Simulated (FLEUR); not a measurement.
## Collinear magnetic orders of VClO with FLEUR

Does VClO prefer parallel or opposed moments?

Main program and level: FLEUR MaX-R8.1; PBE with U = 3.2 eV on V d; all-electron FLAPW, Dirac cores, scalar-relativistic bands.

### 1. Starting point

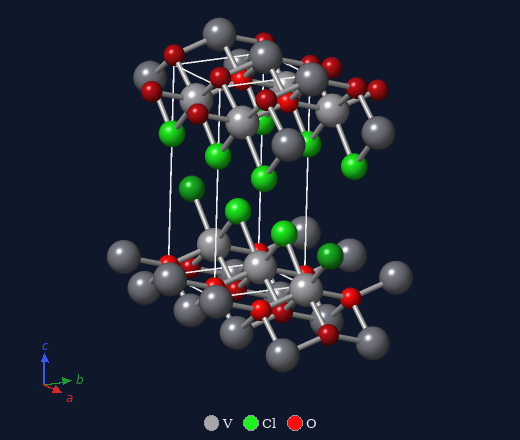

The starting structure, seen slightly off an axis (vanadium grey, chlorine green, oxygen red). 2×1×1 cells are drawn. Some periodic images of atoms are drawn too.

Structure file:

```cif
data_structure
_symmetry_space_group_name_H-M 'P 1'
_symmetry_Int_Tables_number 1
_cell_length_a 3.3000
_cell_length_b 3.7800
_cell_length_c 7.9100
_cell_angle_alpha 90.000
_cell_angle_beta 90.000
_cell_angle_gamma 90.000
_cell_volume 98.67
loop_
_atom_site_label
_atom_site_type_symbol
_atom_site_fract_x
_atom_site_fract_y
_atom_site_fract_z
_atom_site_occupancy
V1 V 0.00000 0.50000 0.11480 1
V2 V 0.50000 0.00000 0.88520 1
Cl3 Cl 0.50000 0.50000 0.32790 1
Cl4 Cl 0.00000 0.00000 0.67210 1
O5 O 0.50000 0.50000 0.95420 1
O6 O 0.00000 0.00000 0.04580 1
```

### 2. Run 1 (ferro ++)

The parallel start is the test of whether parallel moments hold. A Hubbard U acts on the open shell, since semilocal functionals spread its electrons too much.

inpgen writes inp.xml from crystal.txt; cutoffs, mixing, functional, smearing and local orbitals are then set in the file. The k list default-1 (kpts.xml, not shown) is a Γ-centred 8×6×4 mesh; where the ranks do not divide the number of points, some are split in two of half the weight.

File inp.xml:

```
<?xml version="1.0" encoding="UTF-8" standalone="no"?>
<fleurInput fleurInputVersion="0.39">
   <comment>
      VClO
   </comment>
   <calculationSetup>
      <cutoffs Kmax="4.4" Gmax="13.2" GmaxXC="13.2" numbands="0"/>
      <scfLoop itmax="120" minDistance="0.0001" maxIterBroyd="15" imix="Anderson" alpha="0.05" precondParam="0.0" spinf="2.0" sdNocoIR="T"/>
      <coreElectrons ctail="T" frcor="F" kcrel="0" coretail_lmax="0"/>
      <xcFunctional name="pbe" relativisticCorrections="F"/>
      <magnetism jspins="2"/>
      <soc l_soc="F" theta="0.0" phi="0.0" spav="F"/>
      <expertModes spex="0" secvar="F"/>
      <geometryOptimization l_f="F" forcealpha="1.0" forcemix="BFGS" epsdisp="0.00001" epsforce="0.00001"/>
      <ldaU l_linMix="F" mixParam="0.05" spinf="1.0"/>
   </calculationSetup>
   <cell>
      <bzIntegration valenceElectrons="52.0" mode="hist" fermiSmearingEnergy="0.00183747">
         <kPointListSelection listName="default-1"/>
         <xi:include xmlns:xi="http://www.w3.org/2001/XInclude" href="kpts.xml"> </xi:include>
      </bzIntegration>
      <xi:include xmlns:xi="http://www.w3.org/2001/XInclude" href="sym.xml"> </xi:include>
      <bulkLattice scale="1.0">
         <bravaisMatrix>
            <row-1>    6.2360962111799996     0.0000000000000000     0.0000000000000000</row-1>
            <row-2>    0.0000000000000000     7.1431647509879994     0.0000000000000000</row-2>
            <row-3>    0.0000000000000000     0.0000000000000000    14.9477336455860002</row-3>
         </bravaisMatrix>
      </bulkLattice>
   </cell>
   <atomSpecies>
      <species name="Vanadium (2.002" element="V" atomicNumber="23">
         <mtSphere radius="2.32" gridPoints="767" logIncrement="0.016"/>
         <atomicCutoffs lmax="8" lnonsphr="6"/>
         <electronConfig flipSpins="F">
            <coreConfig>(1s1/2) (2s1/2) (2p1/2) (2p3/2)</coreConfig>
            <valenceConfig>(3s1/2) (3p1/2) (3p3/2) (4s1/2) (3d3/2) (3d5/2)</valenceConfig>
            <stateOccupation state="(3d3/2)" spinUp="0.701" spinDown="0.499"/>
            <stateOccupation state="(3d5/2)" spinUp="1.8" spinDown="0.0"/>
         </electronConfig>
         <energyParameters s="4" p="4" d="3" f="4"/>
         <ldaU l="2" U="3.2" J="0.0" l_amf="F"/>
         <lo type="SCLO" l="0" n="3" eDeriv="0"/>
         <lo type="SCLO" l="1" n="3" eDeriv="0"/>
      </species>
      <species name="Chlorine (Cl)" element="Cl" atomicNumber="17">
         <mtSphere radius="2.03" gridPoints="671" logIncrement="0.017"/>
         <atomicCutoffs lmax="8" lnonsphr="6"/>
         <electronConfig flipSpins="F">
            <coreConfig>(1s1/2) (2s1/2) (2p1/2) (2p3/2)</coreConfig>
            <valenceConfig>(3s1/2) (3p1/2) (3p3/2)</valenceConfig>
            <stateOccupation state="(3p1/2)" spinUp="0.833333" spinDown="0.833333"/>
            <stateOccupation state="(3p3/2)" spinUp="1.666667" spinDown="1.666667"/>
         </electronConfig>
         <energyParameters s="3" p="3" d="3" f="4"/>
      </species>
      <species name="Oxygen (O)" element="O" atomicNumber="8">
         <mtSphere radius="1.31" gridPoints="433" logIncrement="0.024"/>
         <atomicCutoffs lmax="6" lnonsphr="4"/>
         <electronConfig flipSpins="F">
            <coreConfig>(1s1/2)</coreConfig>
            <valenceConfig>(2s1/2) (2p1/2) (2p3/2)</valenceConfig>
            <stateOccupation state="(2p1/2)" spinUp="0.666667" spinDown="0.666667"/>
            <stateOccupation state="(2p3/2)" spinUp="1.333333" spinDown="1.333333"/>
         </electronConfig>
         <energyParameters s="2" p="2" d="3" f="4"/>
      </species>
   </atomSpecies>
   <atomGroups>
      <atomGroup species="Vanadium (2.002">
         <relPos label="                   1">-1.000/4.000 1.000/4.000 .1148000000</relPos>
         <relPos label="                   2">1.000/4.000 -1.000/4.000 -.1148000000</relPos>
         <force calculate="T" relaxXYZ="TTT"/>
      </atomGroup>
      <atomGroup species="Chlorine (Cl)">
         <relPos label="                   3">1.000/4.000 1.000/4.000 .3279000000</relPos>
         <relPos label="                   4">-1.000/4.000 -1.000/4.000 -.3279000000</relPos>
         <force calculate="T" relaxXYZ="TTT"/>
      </atomGroup>
      <atomGroup species="Oxygen (O)">
         <relPos label="                   5">1.000/4.000 1.000/4.000 -.0458000000</relPos>
         <relPos label="                   6">-1.000/4.000 -1.000/4.000 .0458000000</relPos>
         <force calculate="T" relaxXYZ="TTT"/>
      </atomGroup>
   </atomGroups>
   <output dos="F" band="F" slice="F">
      <bandDOS minEnergy="-.5*Htr" maxEnergy="0.5*Htr" sigma="0.015" storeEVData="T"/>
      <plotting iplot="0" polar="F">
         <plot TwoD="T" vec1="  1.0  0.0  0.0" vec2="  0.0  1.0  0.0" vec3="  0.0  0.0  1.0" zero="  0.0  0.0  0.0" file="plot"/>
      </plotting>
      <moessbauerParams electricFieldGradient="F" isomerShift="F" coreHyperfine="F" valenceHyperfine="F"/>
   </output>
</fleurInput>
```

File crystal.txt:

```
VClO
&input film=F cartesian=F /
3.30000000000  0.00000000000  0.00000000000
0.00000000000  3.78000000000  0.00000000000
0.00000000000  0.00000000000  7.91000000000
1.8897261246
1.0 1.0 1.0

6
23 0.00000000000  0.50000000000  0.11480000000 : 2.002
23 0.50000000000  0.00000000000  0.88520000000 : 2.002
17 0.50000000000  0.50000000000  0.32790000000
17 0.00000000000  0.00000000000  0.67210000000
8 0.50000000000  0.50000000000  0.95420000000
8 0.00000000000  0.00000000000  0.04580000000

&kpt div1=8 div2=6 div3=4 gamma=T /
```

On the command line:

```
> OMP_NUM_THREADS=1 inpgen -f crystal.txt > inpgen.log  # inp.xml is then edited as shown
> OMP_NUM_THREADS=1 mpirun -n 4 fleur_MPI > fleur.log
```

The program printed:

```text
Welcome to FLEUR        (www.flapw.de)
      MaX-Release 8.1          (www.max-centre.eu)

 ========== k-point set info ==========
 Selected k-point list: default-1
 k-point list type: mesh
 8 x 6 x 4
 Number of k points: 60

 ------------Calculation Setup---------------------------
 Number of MPI-tasks      :            4
 Number of PE/node        :            4
 Number of OMP-threads    :            1
 k-points in parallel     :            4
 pe's per k-point         :            1
 No of k-point loops      :           15
 Eigenvalue solver        :       lapack
 Number of basis functions:         1016
 Approximate size of matrices (H+S) per k-point:         0.015 GB
 --------------------------------------------------------
 no density matrix found ... skipping LDA+U
 Reset of history
 Iteration:     1   Distance:      18.90113426 me/bohr^3
 Iteration:     2   Distance:      19.25215776 me/bohr^3
 Iteration:     3   Distance:      17.09264329 me/bohr^3
 Iteration:     4   Distance:      10.74316326 me/bohr^3
 Iteration:     5   Distance:      12.54608387 me/bohr^3
 Iteration:     6   Distance:       7.27864659 me/bohr^3
 Iteration:     7   Distance:       2.21871375 me/bohr^3
 Iteration:     8   Distance:       1.66472468 me/bohr^3
 Iteration:     9   Distance:       1.37548246 me/bohr^3
 Iteration:    10   Distance:       0.85967863 me/bohr^3
 Iteration:    11   Distance:       0.65673528 me/bohr^3
 Iteration:    12   Distance:       0.24994386 me/bohr^3
 Iteration:    13   Distance:       0.16528771 me/bohr^3
 Iteration:    14   Distance:       0.08262251 me/bohr^3
 Iteration:    15   Distance:       0.09625592 me/bohr^3
 Iteration:    16   Distance:       0.02896794 me/bohr^3
 Iteration:    17   Distance:       0.02451824 me/bohr^3
 Iteration:    18   Distance:       0.01627036 me/bohr^3
 Iteration:    19   Distance:       0.00664229 me/bohr^3
 Iteration:    20   Distance:       0.00402359 me/bohr^3
 Iteration:    21   Distance:       0.00452355 me/bohr^3
 Iteration:    22   Distance:       0.00217320 me/bohr^3
 Iteration:    23   Distance:       0.00110595 me/bohr^3
 Iteration:    24   Distance:       0.00077929 me/bohr^3
 Iteration:    25   Distance:       0.00016471 me/bohr^3
 Iteration:    26   Distance:       0.00008469 me/bohr^3

 ********************************************************************
 Run finished successfully
 Stop message:
   all done
 ********************************************************************

--- out.xml (last complete iteration) ---
<iteration numberForCurrentRun="   26" overallNumber="   26">
         [... left out ...]
         <bandgap value="1.4946381905" units="eV"/>
         <sumValenceSingleParticleEnergies value="-25.6506182097" units="Htr"/>
         <FermiEnergy value="0.1685239622" units="Htr"/>
         <valenceDensity>
            <mtCharges spin="1">
               <mtCharge atomType="1" total="6.6325091" s="1.1150374" p="3.1350470" d="2.3239363" f="0.0432646"/>
               <mtCharge atomType="2" total="2.6046489" s="0.8014310" p="1.7866300" d="0.0141543" f="0.0018451"/>
               <mtCharge atomType="3" total="2.0946432" s="0.6438317" p="1.4476466" d="0.0027463" f="0.0003652"/>
            </mtCharges>
            <mtCharges spin="2">
               <mtCharge atomType="1" total="4.7681687" s="1.0999810" p="3.1231134" d="0.4876667" f="0.0417135"/>
               <mtCharge atomType="2" total="2.6072861" s="0.8012590" p="1.7965840" d="0.0084633" f="0.0007547"/>
               <mtCharge atomType="3" total="2.0946124" s="0.6454932" p="1.4477988" d="0.0011403" f="0.0001578"/>
            </mtCharges>
            <spinDependentCharge spin="1" total="28.0000000" interstitial="5.3363977" mtSpheres="22.6636023"/>
            <spinDependentCharge spin="2" total="24.0000000" interstitial="5.0598656" mtSpheres="18.9401344"/>
            <totalCharge value="52.0000000000"/>
         </valenceDensity>
         [... left out ...]
         <allElectronCharges>
            <spinDependentCharge spin="1" total="50.0000000" interstitial="5.3364553" mtSpheres="44.6635447"/>
            <spinDependentCharge spin="2" total="46.0000000" interstitial="5.0599232" mtSpheres="40.9400768"/>
            <totalCharge value="95.9999999862"/>
         </allElectronCharges>
         <magneticMomentsInMTSpheres units="muBohr">
            <globalMagMoment atomType="1" vec="0.00000   0.00000   1.86434"/>
            <localMagMoment atomType="1" vec="0.00000   0.00000   1.86434"/>
            <globalMagMoment atomType="2" vec="0.00000   0.00000  -0.00264"/>
            <localMagMoment atomType="2" vec="0.00000   0.00000  -0.00264"/>
            <globalMagMoment atomType="3" vec="0.00000   0.00000   0.00003"/>
            <localMagMoment atomType="3" vec="0.00000   0.00000   0.00003"/>
         </magneticMomentsInMTSpheres>
         <moessbauerParams unitsHFF="kG" unitsIS="e/bohr^3" unitsEFG="Htr/bohr^2">
         </moessbauerParams>
         <totalEnergy value="    -2972.2357527784" units="Htr">
            <sumOfEigenvalues value="    -1707.9727854152">
               <coreElectrons value="-1682.3221672055"/>
               <valenceElectrons value="-25.6506182097"/>
            </sumOfEigenvalues>
            <densityCoulombPotentialIntegral value="-4492.0042899081"/>
            <densityEffectivePotentialIntegral value="-4704.8297796448"/>
            <chargeDenXCDenIntegral value="-164.4550857290"/>
            <FockExchangeEnergyValence value="0.0000000000"/>
            <FockExchangeEnergyCore value="0.0000000000"/>
            <atomTypeDependentContributions atomType="1">
               <electronNucleiInteractionDifferentMTs value="2250.9716409897"/>
               <MadelungTerm value="-18.2106144929"/>
            </atomTypeDependentContributions>
            <atomTypeDependentContributions atomType="2">
               <electronNucleiInteractionDifferentMTs value="1090.3167903127"/>
               <MadelungTerm value="-17.7131034975"/>
            </atomTypeDependentContributions>
            <atomTypeDependentContributions atomType="3">
               <electronNucleiInteractionDifferentMTs value="170.9191703495"/>
               <MadelungTerm value="-10.7150196504"/>
            </atomTypeDependentContributions>
            <dftUCorrection value="-0.2108229679"/>
            <tkbTimesEntropy value="0.0000000000"/>
            <freeEnergy value="-2972.2357527784"/>
            <extrapolationTo0K value="-2972.2357527784"/>
         </totalEnergy>
         <ldaUDensityMatrix>
            <densityMatrixFor spin="1" atomType="1" uIndex="1" l="2" U="3.20000000" J="0.00000000">
               (+0.58748,+0.00000) (+0.00000,+0.00000) (-0.13025,+0.00000) (+0.00000,+0.00000) (-0.31995,+0.00000)
               (+0.00000,+0.00000) (+0.15236,+0.00000) (+0.00000,+0.00000) (-0.05318,+0.00000) (+0.00000,+0.00000)
               (-0.13025,+0.00000) (+0.00000,+0.00000) (+0.84426,+0.00000) (+0.00000,+0.00000) (-0.13025,+0.00000)
               (+0.00000,+0.00000) (-0.05318,+0.00000) (+0.00000,+0.00000) (+0.15236,+0.00000) (+0.00000,+0.00000)
               (-0.31995,+0.00000) (+0.00000,+0.00000) (-0.13025,+0.00000) (+0.00000,+0.00000) (+0.58748,+0.00000)
            </densityMatrixFor>
            <densityMatrixFor spin="2" atomType="1" uIndex="1" l="2" U="3.20000000" J="0.00000000">
               (+0.09773,+0.00000) (+0.00000,+0.00000) (+0.03767,+0.00000) (+0.00000,+0.00000) (+0.05538,+0.00000)
               (+0.00000,+0.00000) (+0.11537,+0.00000) (+0.00000,+0.00000) (-0.04308,+0.00000) (+0.00000,+0.00000)
               (+0.03767,+0.00000) (+0.00000,+0.00000) (+0.06146,+0.00000) (+0.00000,+0.00000) (+0.03767,+0.00000)
               (+0.00000,+0.00000) (-0.04308,+0.00000) (+0.00000,+0.00000) (+0.11537,+0.00000) (+0.00000,+0.00000)
               (+0.05538,+0.00000) (+0.00000,+0.00000) (+0.03767,+0.00000) (+0.00000,+0.00000) (+0.09773,+0.00000)
            </densityMatrixFor>
         </ldaUDensityMatrix>
         <ldaUDensityMatrixConvergence>
            <distance spin="1" distance="0.000005"/>
            <distance spin="2" distance="0.000003"/>
         </ldaUDensityMatrixConvergence>
         <densityConvergence units="me/bohr^3">
            <chargeDensity spin="1" distance="0.0000499105"/>
            <chargeDensity spin="2" distance="0.0000456654"/>
            <overallChargeDensity distance="0.0000444969"/>
            <spinDensity distance="0.0000846924"/>
         </densityConvergence>
      </iteration>
```

It took 4.3 min on 4 MPI ranks of Arm Neoverse V2, shared host; peak memory 0.45 GiB; 17 min of CPU time.

Spin moment in the muffin-tin sphere by atom:

```
atom  spin moment in the muffin-tin sphere (μB)
  V1                                       1.86
  V2                                       1.86
 Cl3                                       0.00
 Cl4                                       0.00
  O5                                       0.00
  O6                                       0.00
```

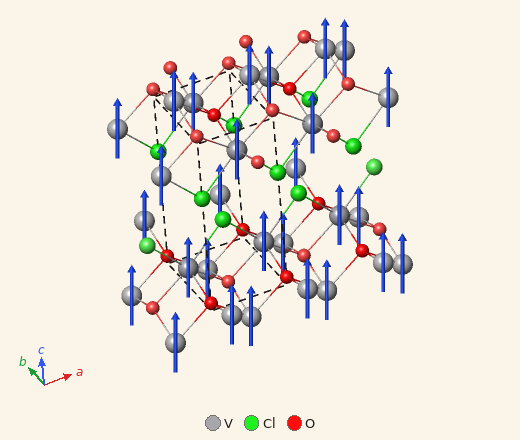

Spin moment in the muffin-tin sphere as arrows, the longest 1.86 μB. Up and down stand for the sign. Arrows give size and sign along the axis of quantisation, drawn up and down the page. 2×1×1 cells are drawn. Some periodic images of atoms are drawn too.

Read from the output:

* free energy: -80878.6551 eV
* program's band gap on this mesh (in a metal only a level spacing): 1.495 eV
* magnetization: 4 μB
* final state: ferromagnetic

After 26 cycles the largest moment stands at 1.86 μB.

(Part 1 of 3 ends here.)

[Logs and program files are shortened in this print: banners, set-up blocks, solver, clock and traceback lines can be left out without a mark of their own.]

[Logs are printed without paths, hosts, clocks, repeated set-up lines and the standing remarks that a program may print on its own settings, such as how far it seeks lower states.]

[Hosts, paths, dates, database ids (printed as entryN), source tags and the programs' standing remarks are cut or masked in the printed files.]

[Where a cell is said to come from a database of computed structures, the database is the Materials Project.]
